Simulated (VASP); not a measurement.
# LaSi3Ru with SCAN: from relaxation to properties

What structure and properties does SCAN give LaSi3Ru, and how near are they to the measured ones? The steps: relaxing cell and atoms (SCAN), second relaxation, density, ELF and potential (SCAN), band structure (SCAN), total and projected DOS (SCAN), vibrations at Γ (SCAN) and optical spectrum (SCAN). The start is a computed cell from the Materials Project.

Program: VASP 6.6.1. Level of theory: SCAN; plane waves and PAW (La, Si, Ru_pv). Results are calculated unless marked as measured.

**What experiment says.**

For LaRuSi3, BaNiSn3-type tetragonal (arc melted, annealed at 900 C), “Signatures of spin-glass behavior in the induced magnetic moment system PrRuSi3” (2014, arxiv:1407.5209) gives, by powder X-ray diffraction, Rietveld: lattice constant a 4.263 ± 0.001 Å; lattice constant c 9.944 ± 0.001 Å.

**1. Set-up**

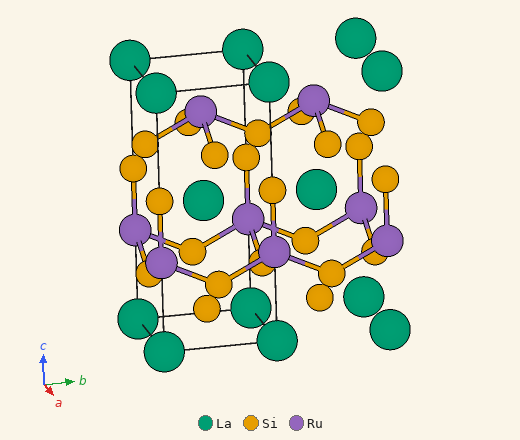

The cell as given, slightly off an axis (lanthanum teal, silicon orange, ruthenium purple). 1×2×1 cells are drawn. This picture shows the conventional cell, with its axes. Some periodic images of atoms are drawn too.

**2. Relaxing cell and atoms (SCAN)**

The start need not lie at this functional's minimum. ISIF = 3 frees volume, shape and positions, and EDIFFG sets the threshold on forces and stress at which the search stops. SCAN adds the kinetic-energy density; it is numerically more delicate than r2SCAN.

Input file INCAR:

```
SYSTEM = LaSi3Ru
PREC = Accurate
ENCUT = 400
EDIFF = 1E-06
NELM = 100
ISMEAR = 0
SIGMA = 0.05
LREAL = .FALSE.
ALGO = Normal
METAGGA = SCAN
LASPH = .TRUE.
NBANDS = 24
LORBIT = 11
LWAVE = .FALSE.
LCHARG = .FALSE.
KPAR = 4
IBRION = 2
NSW = 60
ISIF = 3
EDIFFG = -0.01
```

Input file POSCAR:

```
LaSi3Ru
1.0
    0.0000000000     -4.2654573200      0.0000000000
   -4.2654573200      0.0000000000      0.0000000000
    2.1327286600     -2.1327286600     -4.9822326100
La Si Ru
1 3 1
Direct
    0.9992937100      0.0007062900      0.0014125800
    0.4177275300      0.5822724700      0.1645449400
    0.2606647200      0.2393352800      0.4786705600
    0.7606647200      0.7393352800      0.4786705600
    0.6556503100      0.3443496900      0.6886993800
```

Input file KPOINTS:

```
Automatic mesh
0
Gamma
6 6 6
0 0 0
```

PAW data sets: La, Si and Ru_pv (PBE family, release 64).

Started as:

```
mpirun -np 4 vasp_std
```

The log of the run:

```text
[banner, memory and clock lines left out]
running    4 mpi-ranks, on    1 nodes
 distrk:  each k-point on    1 cores,    4 groups
 distr:  one band on    1 cores,    1 groups

 POSCAR found type information on POSCAR LaSiRu
 POSCAR found :  3 types and       5 ions
|                                                                             |
|               ----> ADVICE to this user running VASP <----                  |
|                                                                             |
|     You enforced a specific xc type in the INCAR file but a different       |
|     [... a line on the potential file left out ...]
|     I HOPE YOU KNOW WHAT YOU ARE DOING!                                     |
|                                                                             |

 LDA part: xc-table for (None), standard interpolation
 POSCAR, INCAR and KPOINTS ok, starting setup
 FFT: planning ... GRIDC
 FFT: planning ... GRID_SOFT
 FFT: planning ... GRID
 WAVECAR not read
 entering main loop
       N       E                     dE             d eps       ncg     rms          rms(c)
DAV:   1     0.187223959843E+03    0.18722E+03   -0.14617E+04  1736   0.163E+03
DAV:   2    -0.808108890398E+02   -0.26803E+03   -0.25944E+03  1632   0.345E+02
DAV:   3    -0.119512984230E+03   -0.38702E+02   -0.37691E+02  2320   0.124E+02
DAV:   4    -0.121812850051E+03   -0.22999E+01   -0.22862E+01  2368   0.340E+01
DAV:   5    -0.121911738933E+03   -0.98889E-01   -0.98107E-01  2128   0.571E+00    0.189E+01
DAV:   6    -0.112387783278E+03    0.95240E+01   -0.15552E+01  2048   0.287E+01    0.634E+00
DAV:   7    -0.111719695771E+03    0.66809E+00   -0.59221E+00  2192   0.178E+01    0.492E+00
DAV:   8    -0.111661733177E+03    0.57963E-01   -0.80446E-01  2616   0.633E+00    0.177E+00
DAV:   9    -0.111658466905E+03    0.32663E-02   -0.26028E-01  2624   0.348E+00    0.677E-01
DAV:  10    -0.111660934643E+03   -0.24677E-02   -0.30529E-02  2320   0.121E+00    0.214E-01
DAV:  11    -0.111661143084E+03   -0.20844E-03   -0.44929E-03  2400   0.495E-01    0.810E-02
DAV:  12    -0.111661171460E+03   -0.28375E-04   -0.51776E-04  2456   0.180E-01    0.358E-02
DAV:  13    -0.111661179224E+03   -0.77648E-05   -0.86031E-05  2560   0.684E-02    0.137E-02
DAV:  14    -0.111661184313E+03   -0.50886E-05   -0.19042E-05  2784   0.298E-02    0.470E-03
DAV:  15    -0.111661187085E+03   -0.27720E-05   -0.32434E-06  2232   0.119E-02    0.232E-03
DAV:  16    -0.111661189313E+03   -0.22279E-05   -0.83426E-07  1432   0.864E-03    0.818E-04
DAV:  17    -0.111661190052E+03   -0.73903E-06   -0.29873E-07  1400   0.948E-03
   1 F= -.11166119E+03 E0= -.11166018E+03  d E =-.111661E+03
 curvature:   0.00 expect dE= 0.000E+00 dE for cont linesearch  0.000E+00
 trial: gam= 0.00000 g(F)=  0.334E-03 g(S)=  0.280E-01 ort = 0.000E+00 (trialstep = 0.100E+01)
 search vector abs. value=  0.283E-01
 bond charge predicted
       N       E                     dE             d eps       ncg     rms          rms(c)
DAV:   1    -0.112000353917E+03   -0.33916E+00   -0.72992E+00  1864   0.250E+01    0.614E+00
DAV:   2    -0.111892893002E+03    0.10746E+00   -0.58706E+00  1896   0.179E+01    0.390E+00
DAV:   3    -0.111654083123E+03    0.23881E+00   -0.13545E+00  2112   0.926E+00    0.818E-01
DAV:   4    -0.111657220189E+03   -0.31371E-02   -0.16996E-01  2384   0.261E+00    0.388E-01
DAV:   5    -0.111658345890E+03   -0.11257E-02   -0.45174E-02  2672   0.140E+00    0.390E-01
DAV:   6    -0.111658688080E+03   -0.34219E-03   -0.79532E-03  2400   0.543E-01    0.119E-01
DAV:   7    -0.111658966856E+03   -0.27878E-03   -0.17801E-03  2664   0.280E-01    0.867E-02
DAV:   8    -0.111659060535E+03   -0.93680E-04   -0.78306E-04  2736   0.172E-01    0.220E-02
DAV:   9    -0.111659072744E+03   -0.12209E-04   -0.11093E-04  2568   0.703E-02    0.115E-02
DAV:  10    -0.111659077879E+03   -0.51354E-05   -0.33188E-05  2608   0.359E-02    0.399E-03
DAV:  11    -0.111659080448E+03   -0.25692E-05   -0.26807E-06  1848   0.114E-02    0.193E-03
DAV:  12    -0.111659081006E+03   -0.55780E-06   -0.44243E-07  1376   0.710E-03
   2 F= -.11165908E+03 E0= -.11165818E+03  d E =0.210905E-02
[... from here on, the cycles between the ionic steps are left out ...]
   3 F= -.11166801E+03 E0= -.11166705E+03  d E =-.681524E-02
   4 F= -.11166800E+03 E0= -.11166704E+03  d E =-.681188E-02
   5 F= -.11166858E+03 E0= -.11166769E+03  d E =-.573099E-03
   6 F= -.11166872E+03 E0= -.11166788E+03  d E =-.722254E-03
   7 F= -.11166873E+03 E0= -.11166788E+03  d E =-.723426E-03
   8 F= -.11166869E+03 E0= -.11166783E+03  d E =-.691873E-03
   9 F= -.11166873E+03 E0= -.11166788E+03  d E =-.726234E-03
  10 F= -.11166876E+03 E0= -.11166791E+03  d E =-.322691E-04
  11 F= -.11166878E+03 E0= -.11166792E+03  d E =-.485647E-04
 curvature:  -1.00 expect dE=-0.129E-04 dE for cont linesearch -0.557E-08
 trial: gam= 0.28747 g(F)=  0.123E-04 g(S)=  0.524E-06 ort =-0.540E-06 (trialstep = 0.122E+01)
 search vector abs. value=  0.169E-04
 bond charge predicted
       N       E                     dE             d eps       ncg     rms          rms(c)
DAV:   1    -0.111668762686E+03    0.14614E-04   -0.19875E-03  1864   0.417E-01    0.247E-02
DAV:   2    -0.111668795608E+03   -0.32922E-04   -0.20201E-04  2000   0.110E-01    0.151E-02
DAV:   3    -0.111668792337E+03    0.32712E-05   -0.33033E-05  2328   0.515E-02    0.515E-03
DAV:   4    -0.111668792766E+03   -0.42883E-06   -0.31154E-06  1696   0.128E-02
  12 F= -.11166879E+03 E0= -.11166794E+03  d E =-.160333E-04
 trial-energy change:   -0.000016  1 .order   -0.000010   -0.000016   -0.000004
 step:   1.3067(harm=  1.6002)  dis= 0.00087  next Energy=  -111.668793 (dE=-0.162E-04)
 reached required accuracy - stopping structural energy minimisation
```

Elapsed: 4.2 min, on 4 MPI ranks of Intel Xeon 6975P-C (Granite Rapids), shared host; peak memory 0.92 GiB; 17 min of CPU time.

Lines that name or quote the potential files are left out of all logs, and their timing lines are given in words.

From OUTCAR (step 2):

```text
ion  position               nearest neighbor table
   1  0.999  0.001  0.001-   2 3.12   2 3.12   2 3.12   2 3.12   3 3.19   4 3.19   4 3.19   3 3.19
                             3 3.37   4 3.37   3 3.37   4 3.37   5 3.39   5 3.39   5 3.39   5 3.39
   2  0.418  0.582  0.165-   5 2.37   3 2.65   4 2.65   3 2.65   4 2.65   1 3.12   1 3.12   1 3.12
                             1 3.12
   3  0.261  0.239  0.479-   5 2.38   5 2.38   2 2.65   2 2.65   4 3.02   4 3.02   4 3.02   4 3.02
                             1 3.19   1 3.19   1 3.37   1 3.37
   4  0.761  0.739  0.479-   5 2.38   5 2.38   2 2.65   2 2.65   3 3.02   3 3.02   3 3.02   3 3.02
                             1 3.19   1 3.19   1 3.37   1 3.37
   5  0.656  0.344  0.689-   2 2.37   3 2.38   3 2.38   4 2.38   4 2.38   1 3.39   1 3.39   1 3.39
                             1 3.39   1 3.42

  LATTYP: Found a body centered tetragonal cell.
 ALAT       =     4.2654573200
 C/A-ratio  =     2.3360836770

 Subroutine GETGRP returns: Found  8 space group operations
 (whereof  8 operations were pure point group operations)

The static configuration has the point symmetry C_4v.

 Found     30 irreducible k-points:

   k-points           NKPTS =     30   k-points in BZ     NKDIM =     30   number of bands    NBANDS=     24

   dimension x,y,z NGX =    28 NGY =   28 NGZ =   40
   dimension x,y,z NGXF=    56 NGYF=   56 NGZF=   80

   ENCUT  =  400.0 eV  29.40 Ry    5.42 a.u.   6.96  6.96  9.50*2*pi/ulx,y,z

   NELECT =      37.0000    total number of electrons

 k-points in reciprocal lattice and weights: Automatic mesh
   0.00000000  0.00000000  0.00000000       0.005
   0.16666667  0.00000000  0.00000000       0.037
   0.33333333  0.00000000  0.00000000       0.037
   0.50000000  0.00000000  0.00000000       0.019
   0.16666667  0.16666667  0.00000000       0.019
   0.33333333  0.16666667  0.00000000       0.074
   0.50000000  0.16666667 -0.00000000       0.074
  -0.33333333  0.16666667 -0.00000000       0.074
  -0.16666667  0.16666667  0.00000000       0.037
[...]
-0.16666667  0.16666667  0.33333333       0.019
   0.00000000  0.00000000  0.50000000       0.005

 average (electrostatic) potential at core
       1 -99.7184       2 -82.5322       3 -82.7039       4 -82.7039       5 -74.4762

 E-fermi :   9.5524

 k-point     1 :       0.0000    0.0000    0.0000
  band No.  band energies     occupation
    ...
     14       6.6521      2.00000
     15       7.4802      2.00000
     16       7.7474      2.00000
     17       8.7664      2.00000
     18       8.7666      2.00000
     19      10.2226      0.00000
     20      10.2226      0.00000
     21      11.4734      0.00000
     22      12.3515      0.00000
     23      12.5169      0.00000
    ...

 k-point     2 :       0.1667    0.0000    0.0000
  band No.  band energies     occupation
    ...
     14       7.3090      2.00000
     15       7.3241      2.00000
     16       7.6790      2.00000
     17       8.7606      2.00000
     18       8.8077      2.00000
     19       9.5882      0.31130
     20       9.7671      0.00000
     21      11.5579      0.00000
     22      12.4190      0.00000
     23      12.6393      0.00000
    ...

 k-point     3 :       0.3333    0.0000    0.0000
  band No.  band energies     occupation
    ...
     15       7.5562      2.00000
     16       7.7975      2.00000
     17       8.2582      2.00000
     18       8.5891      2.00000
     19       9.3713      2.00000
     20      10.0203      0.00000
     21      11.7061      0.00000
     22      12.4803      0.00000
     23      12.7554      0.00000
     24      12.8288      0.00000

  Total       -0.0038008     -0.0038008      0.0100750      0.0000000      0.0000000      0.0000000
  in kB       -0.0680969     -0.0680969      0.1805075      0.0000000      0.0000000      0.0000000
  external PRESSURE =       0.0147712 kB  Pullay stress =       0.0000000 kB

  energy-cutoff  :      400.00
  volume of cell :       89.43
      direct lattice vectors                 reciprocal lattice vectors
     0.000000000 -4.236685218  0.000000000     0.000000000 -0.236033585  0.100359867
    -4.236685218  0.000000000  0.000000000    -0.236033585  0.000000000 -0.100359867
     2.118342609 -2.118342609 -4.982071148     0.000000000  0.000000000 -0.200719735

 POSITION                                       TOTAL-FORCE (eV/Angst)
 -----------------------------------------------------------------------------------
      0.00000     -4.23669     -0.01374        -0.000000      0.000000      0.000678
     -2.11834     -2.11834     -0.81741         0.000000     -0.000000      0.004485
      0.00000     -2.11834     -2.38151         0.000000     -0.000000     -0.002580
     -2.11834     -4.23669     -2.38151        -0.000000      0.000000     -0.002580
      0.00000     -4.23669     -3.43332        -0.000000      0.000000     -0.000003
 -----------------------------------------------------------------------------------
    total drift:                                0.000544     -0.000547      0.001099

  FREE ENERGIE OF THE ION-ELECTRON SYSTEM (eV)
  ---------------------------------------------------
  free  energy   TOTEN  =      -111.6687927658 eV

  energy  without entropy=     -111.6670819457  energy(sigma->0) =     -111.66793736

 reached required accuracy - stopping structural energy minimisation

 total charge
# of ion       s       p       d       f       tot
--------------------------------------------------
    1        2.012   5.662   0.753   0.143   8.569
    2        0.785   0.874   0.000   0.000   1.658
    3        0.775   0.842   0.000   0.000   1.616
    4        0.775   0.842   0.000   0.000   1.616
    5        0.390   6.319   6.261   0.000  12.971
--------------------------------------------------
tot          4.736  14.538   7.014   0.143  26.432

[... 3 further parts left out ...]
```

This run has no spin polarisation. Its electron count is odd, so without a moment it is a metal by construction. The k-mesh is coarse for a metal. The PAW data sets were made with PBE, which is usual practice but a small mismatch for other functionals. The run keeps the 8 symmetry operations of its start, so it cannot find a distortion of lower symmetry.

Step by step:

```tsv
step	energy less that of the first step (eV)	largest force (eV/Å)	pressure (GPa)	volume (Å³)
1	0.0000	0.0603	-1.72	90.65
2	0.0021	0.1388	2.20	88.12
3	-0.0068	0.0512	0.08	89.45
4	-0.0068	0.0494	0.03	89.48
5	-0.0074	0.0274	0.02	89.45
6	-0.0075	0.0267	0.00	89.42
7	-0.0075	0.0283	0.01	89.42
8	-0.0075	0.0289	0.01	89.43
9	-0.0075	0.0266	0.01	89.42
10	-0.0076	0.0142	0.00	89.43
11	-0.0076	0.0133	-0.01	89.44
12	-0.0076	0.0045	0.00	89.43
```

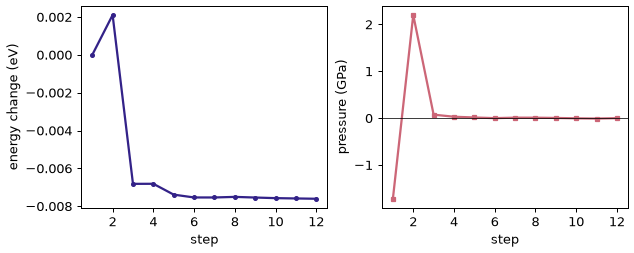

Energy and pressure along the relaxation.

```tsv
conventional cell, symmetrised	before	after	change
a (Å)	4.265	4.237	-0.7 %
b (Å)	4.265	4.237	-0.7 %
c (Å)	9.964	9.964	-0.0 %
volume (Å³/atom)	18.13	17.89	-1.3 %
```

The relaxed structure:

```
La Si Ru
1.0
     0.00000   -4.23669    0.00000
    -4.23669    0.00000    0.00000
     2.11834   -2.11834   -4.98207
La Si Ru
1 3 1
Direct
  0.99862 0.00138 0.00276
  0.41796 0.58204 0.16407
  0.26099 0.23901 0.47802
  0.76099 0.73901 0.47802
  0.65543 0.34457 0.68913
```

This step gave:

```yaml
electrons: 37
bands: 24
irreducible_k_points: 30
symmetry_operations: 8
free_energy_toten: -111.6688 eV
energy_at_zero_smearing: -111.6679 eV
fermi_energy: 9.552 eV
pressure: 0.001477 GPa
metallic: yes
scf_cycles_over_all_ionic_steps: 90
```

It ends with a largest force of 0.004 eV/Å and a pressure of 0.00 GPa.

[end of part 1 of 5]

[Lines on the potential files, build, host, timing and source positions are cut from VASP's logs without a mark.]

[Logs are printed without paths, hosts, clocks, repeated set-up lines and the standing remarks that a program may print on its own settings, such as how far it seeks lower states.]

[Hosts, paths, dates, database ids (printed as entryN), source tags and the programs' standing remarks are cut or masked in the printed files.]

[A measured line is paired with the nearest computed mode of its activity, which favours agreement.]

[In band tables of VASP the shares of atoms and orbitals are scaled to a sum of 1 inside the atoms' spheres.]
